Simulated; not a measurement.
```yaml
crystal:
  lattice:
    - [2.96827, 0.00000, 0.00000]
    - [0.00000, 3.00828, 0.00000]
    - [0.00000, 0.00000, 6.27381]
  atoms:
    - { symbol: In, position: [0.00000, 0.00000, 0.00000] }
    - { symbol: Sb, position: [0.00000, 0.00000, 0.50000] }
```

Space group Pmmm; a structure from a database of computed crystals, not necessarily the ambient phase; changed on purpose from its base cell (normal strain along x -0.0133, normal strain along z +0.0400); PAW files of the earlier set (soft_1).

The calculation used DFT LDA, scalar-relativistic, plane waves, PAW.

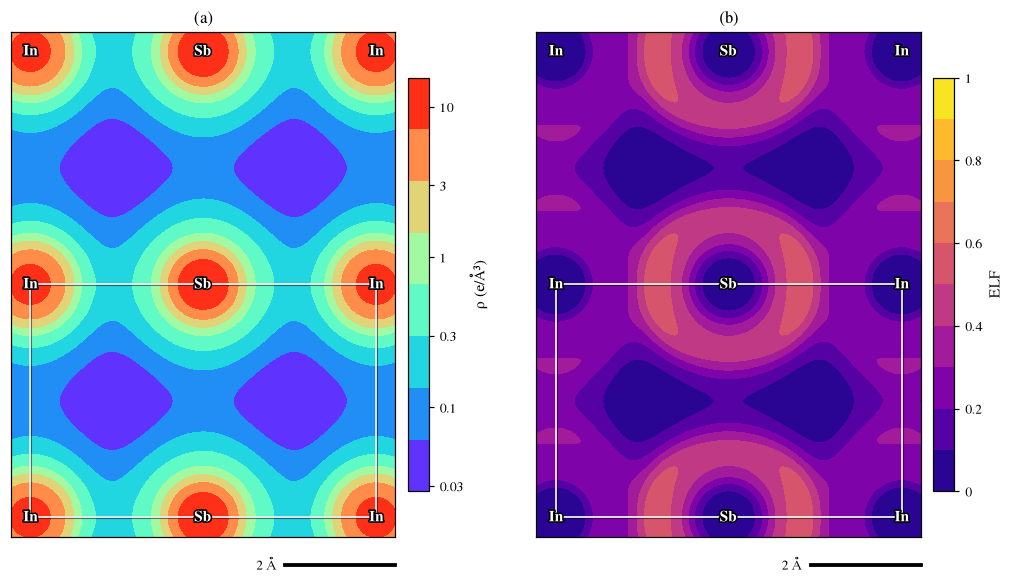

InSb. (a) valence charge density (pseudo); (b) electron localisation function on the (11̄0) plane of the conventional cell.

In a PAW calculation such maps are meaningful between the atoms, not at the nuclei.

Q: What do the fields say about this system?

A:
- Atoms in the plane: In and Sb.
- In–Sb (3.14 Å): ρ is about 0.21 e/Å³ halfway; the ELF is about 0.45 at the midpoint.
- Between the atoms the lowest density in this plane is 0.03 e/Å³.

Timing: the LDA single point behind this (2 atoms in its input) took 26 s of wall time on one thread of Arm Neoverse V1, with a peak memory of 0.49 GiB. Command: `dft run input.yaml --threads 1 --pin off --max-ram 2048MiB --backend cpu --events-out ev --progress --plain --runs-dir out`. The host was shared with other jobs. The program was a development build.
